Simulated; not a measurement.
**HCl: geometry relaxation**

- system: HCl
- method: RKS PBE0-D4/def2-TZVP

Figures and captions count atoms from 1; the log counts them from 0 in places.

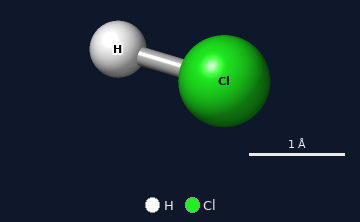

Fig. 1: The structure as given in the input (ball-and-stick view, seen at a tilt).

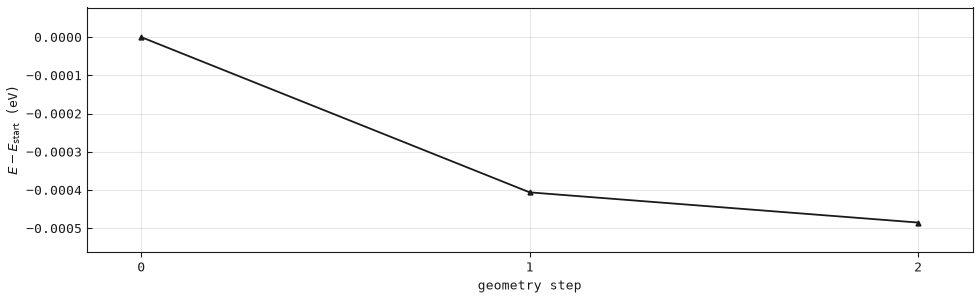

Fig. 2: Progress of the relaxation, step by step (the first geometry is step 0 here and step 1 in the log). The atoms keep their places after the best rigid fit (all moves are under 0.005 Å). Distances before and after: H1–Cl2 1.284 → 1.279 Å. Over 2 geometry steps the energy falls by next to nothing (0.0 eV). Largest force component: 0.16 eV/Å at the start, 0.00058 eV/Å at the end. (Atoms are counted from 1 in the order of the input.)

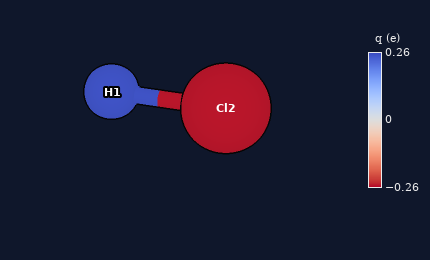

Fig. 3: Mulliken charges, as the colour of each atom (ball-and-stick view, seen at a tilt; atoms are numbered from 1 in the order of the input). By element: H +0.25 and Cl −0.25 e.

The input and output of the run follow.

The input:
```yaml
crystal:
  periodic: [false, false, false]
  atoms:
    - {symbol: H, position_ang: [-0.898297, -2.380314, -0.142673]}
    - {symbol: Cl, position_ang: [-2.048393, -1.852944, 0.078164]}
basis:
  gaussian: {orbitals: def2-TZVP}
hamiltonian: {xc: pbe0, dispersion: d4}
relax: {f_tol: 0.005, max_steps: 200}
```

Launched with:
```bash
dft run in.yaml --threads 4 --pin off --events-out ev --progress --plain --max-ram 66560MiB --backend cpu
```

What the program printed:
```
Functional definition: PBE0
  name "PBE0"
  cite "Adamo & Barone, J. Chem. Phys. 110, 6158 (1999) doi:10.1063/1.478522"
  cite "Perdew, Burke & Ernzerhof, Phys. Rev. Lett. 77, 3865 (1996) doi:10.1103/PhysRevLett.77.3865"
  parent pbe
  parameter a = 0.25
  parameter kappa = 0.804
  parameter beta = 0.06672455060314922
  exchange = (1 - a)*pbe_x(kappa = kappa, mu = beta*pi^2/3) + a*exact_x
  correlation = pbe_c(beta = beta)
312 factors; their error is unknown
mean field evaluation 1: about -12535.0592 eV, gradient 9.4e0 eV
mean field evaluation 2: about -12535.1400 eV, gradient 8.7e0 eV
mean field evaluation 4: about -12535.2773 eV, gradient 2.2e-1 eV
mean field evaluation 8: about -12535.3160 eV, gradient 5.7e-4 eV
mean field -12535.31596898 eV, -460.6643651176 hartree, gradient 4.2e-5 eV, S^2 0.000000; 0 other end points of the search recorded, 0 dependent functions left out
the calculation of the forces begins
reference -12535.31598435 eV, -460.6643656825 hartree; 9, 9 occupied and 34, 34 virtual orbitals, 312 factors
relax step   1: F+E_penalty+E_count = -12535.32055123 eV  Δ(F+E_penalty+E_count) = +0.000e0 eV  max|allowed force component| = 1.571e-1 eV/Å  Δτ_max = 0.0000 Å  (21 SCF iters, accepted)
these checks for a lower state are left out or cut short: starts, cluster_reference, orbital_swaps, neighbouring_geometries, increment
312 factors; their error is unknown
mean field evaluation 16: about -12535.3164 eV, gradient 9.6e-6 eV
mean field -12535.31637692 eV, -460.6643801091 hartree, gradient 9.9e-6 eV, S^2 0.000000; 0 other end points of the search recorded, 0 dependent functions left out
the calculation of the forces begins
reference -12535.31639227 eV, -460.6643806735 hartree; 9, 9 occupied and 34, 34 virtual orbitals, 312 factors
relax step   2: F+E_penalty+E_count = -12535.32095659 eV  Δ(F+E_penalty+E_count) = -4.054e-4 eV  max|allowed force component| = 6.408e-2 eV/Å  Δτ_max = 0.0016 Å  (25 SCF iters, accepted)
these checks for a lower state are left out or cut short: starts, cluster_reference, orbital_swaps, neighbouring_geometries, increment
312 factors; their error is unknown
mean field -12535.31645842 eV, -460.6643831041 hartree, gradient 6.7e-6 eV, S^2 0.000000; 0 other end points of the search recorded, 0 dependent functions left out
the calculation of the forces begins
reference -12535.31647376 eV, -460.6643836680 hartree; 9, 9 occupied and 34, 34 virtual orbitals, 312 factors
relax step   3: F+E_penalty+E_count = -12535.32103631 eV  Δ(F+E_penalty+E_count) = -7.972e-5 eV  max|allowed force component| = 5.798e-4 eV/Å  Δτ_max = 0.0011 Å  (19 SCF iters, accepted)
312 factors; their error is unknown
mean field evaluation 32: about -12535.2771 eV, gradient 6.1e-1 eV
mean field -12535.31645842 eV, -460.6643831041 hartree, gradient 6.8e-6 eV, S^2 0.000000; 1 other end points of the search recorded, 0 dependent functions left out
the calculation of the forces begins
reference -12535.31647376 eV, -460.6643836680 hartree; 9, 9 occupied and 34, 34 virtual orbitals, 312 factors
Total energy: -12535.32105165 eV, -460.6645519025 hartree
Atom 0 at    -0.900769    -2.379180    -0.142198 Å, force     0.000580    -0.000266    -0.000111 eV/Å
Atom 1 at    -2.045921    -1.854078     0.077689 Å, force    -0.000580     0.000266     0.000111 eV/Å
Dipole moment:     0.235156    -0.107829    -0.045154 e Å
```

Trajectory as extended XYZ (Å, eV, eV/Å), 3 frames, from step=1 to step=3:
```
2
Properties=species:S:1:pos:R:3:forces:R:3 step=1 energy=-12535.32055
H    -0.8983   -2.3803   -0.1427   -0.1571   0.0720   0.0302
Cl   -2.0484   -1.8529    0.0782    0.1571  -0.0720  -0.0302
2
Properties=species:S:1:pos:R:3:forces:R:3 step=2 energy=-12535.32096
H    -0.8998   -2.3796   -0.1424   -0.0641   0.0294   0.0123
Cl   -2.0469   -1.8536    0.0779    0.0641  -0.0294  -0.0123
2
Properties=species:S:1:pos:R:3:forces:R:3 step=3 energy=-12535.32104
H    -0.9008   -2.3792   -0.1422    0.0006  -0.0003  -0.0001
Cl   -2.0459   -1.8541    0.0777   -0.0006   0.0003   0.0001
```

Key numbers:

```tsv
quantity	value
outcome	converged
total energy	−12535.3211 eV
mean-field energy	−12535.3165 eV
dispersion energy	−0.0046 eV
SCF solution under orbital rotations	stable
largest force (length of the vector) at the end	0.001 eV/Å
dipole moment	1.26 D
hardware	4 CPU threads, shared host
wall time	0.7 s (CPU time 1.6 s)
peak memory	0.92 GiB
```

Hardware: 4 threads of AMD EPYC 7R13. The machine was shared with other jobs. The program was a development build.
